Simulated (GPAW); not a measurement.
Consider KAgF3 (Cmmm).

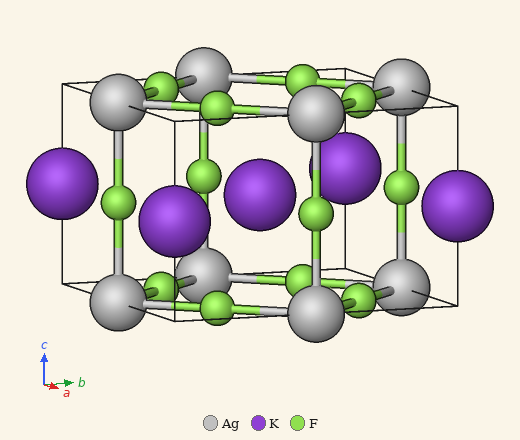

The structure (silver light grey, potassium purple, fluorine green). Some periodic images of atoms are drawn too.

```cif
data_structure
_symmetry_space_group_name_H-M 'P 1'
_symmetry_Int_Tables_number 1
_cell_length_a 4.4040
_cell_length_b 4.4040
_cell_length_c 4.1500
_cell_angle_alpha 90.000
_cell_angle_beta 90.000
_cell_angle_gamma 90.773
_cell_volume 80.48
loop_
_atom_site_label
_atom_site_type_symbol
_atom_site_fract_x
_atom_site_fract_y
_atom_site_fract_z
_atom_site_occupancy
Ag1 Ag 0.50000 0.50000 0.00000 1
K2 K 0.00000 0.00000 0.50000 1
F3 F 0.50000 0.50000 0.50000 1
F4 F 0.00000 0.50000 0.00000 1
F5 F 0.50000 0.00000 0.00000 1
```

Absorber: atom 4, with 2 Ag at 2.20 Å (linear, site symmetry 2/m). Method: GPAW, LDA, excited-electron core hole (neutral cell), 20-atom cell with 7.4 Å between holes, 4×4×4 k points, dipole transitions, Gaussian full width 0.9 eV up to 4 eV, rising linearly to 3.5 eV at 25 eV.

Q: Predict the near-edge structure at the F K edge.

Main maxima up to 24 eV above the zero (height): 0.3 eV (0.21), 6.3 eV (2.31), 11.5 eV (1.00) and 17.6 eV (1.56). A K edge sees empty p states on the absorber. The total-energy difference is 686.31 eV. One term is added: -9.89 eV, since the hole is spin-paired here and a spin-polarised one costs that much less in the free atom (computed apart). The photon energy is then 676.42 eV. The functional leaves an error in such absolute values: in the free atom LDA prices this hole 4.7 eV below PBE (computed apart), and PBE is itself good to a few eV.

The F K spectrum (energy from the lowest empty level; intensity scaled to a mean of 1 over the first 20 eV; polarised curves are means over the symmetry-equivalent atoms):

```csv
E (eV),isotropic,ε ∥ x,ε ∥ y,ε ∥ z
-2.0,0.00,0.00,0.00,0.00
-0.5,0.04,0.06,0.06,0.00
1.0,0.05,0.08,0.08,0.00
2.5,0.04,0.04,0.04,0.02
4.0,0.62,0.77,0.81,0.29
5.5,1.84,1.93,2.06,1.54
7.0,2.13,1.91,1.99,2.48
8.5,1.64,1.78,1.65,1.49
10.0,0.92,1.11,1.03,0.62
11.5,1.00,1.06,1.01,0.92
13.0,0.66,0.69,0.68,0.61
14.5,0.40,0.43,0.43,0.35
16.0,0.93,0.84,0.84,1.12
17.5,1.55,1.24,1.22,2.20
19.0,1.19,0.92,0.91,1.75
20.5,0.77,0.67,0.71,0.93
22.0,0.82,0.83,0.91,0.72
23.5,1.11,1.21,1.27,0.86
25.0,1.30,1.41,1.43,1.07
26.5,1.41,1.47,1.49,1.27
28.0,1.61,1.66,1.71,1.45
29.5,1.83,1.92,1.92,1.65
31.0,1.75,1.89,1.79,1.57
```

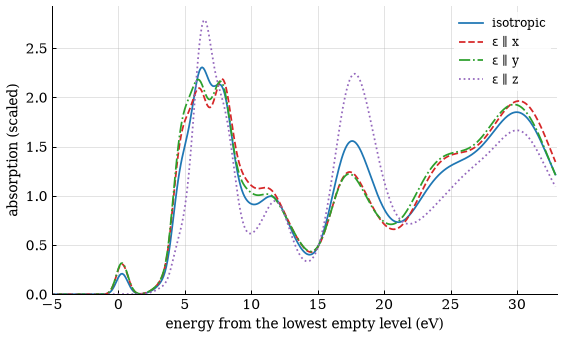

The F K edge.

The primitive cell holds an odd number of electrons, so a spin-paired run has to come out metallic; that is right for a metal, but some such compounds are magnetic or distorted insulators. The crystal has 2 inequivalent F sites and not all are shown here, while a measurement adds them all. The mesh is coarse (0.26 Å⁻¹ between points), so small maxima may be mesh ripples. The structure is a published determination, not relaxed.

What the underlying runs cost (GPAW, LDA, KAgF3, cutoff 500 eV), all on 4 MPI ranks of Arm Neoverse N1, shared host:

| run | atoms | k-mesh | spectrum's k-mesh | empty bands | core hole | wall time |
| --- | --- | --- | --- | --- | --- | --- |
| SCF | 5 | 6×6×6 | – | – | – | 34 s |
| core-level spectrum | 20 | 3×3×3 | 4×4×4 | 194 | XCH | 19 min |

[Banner, clock and machine lines of the logs are left out without a mark of their own.]

[Logs are printed without paths, hosts, clocks, repeated set-up lines and the standing remarks that a program may print on its own settings, such as how far it seeks lower states.]

[Hosts, paths, dates, database ids (printed as entryN), source tags and the programs' standing remarks are cut or masked in the printed files.]

[Lists of maxima count a maximum above −3 eV only where it reaches 4 % of the highest in the window and stands out from its surroundings by 2 % of it (1.5 % where it reaches 55 %); shoulders and weaker maxima are passed over, and of the rest the first, up to two pre-edge ones and the few strongest are named.]
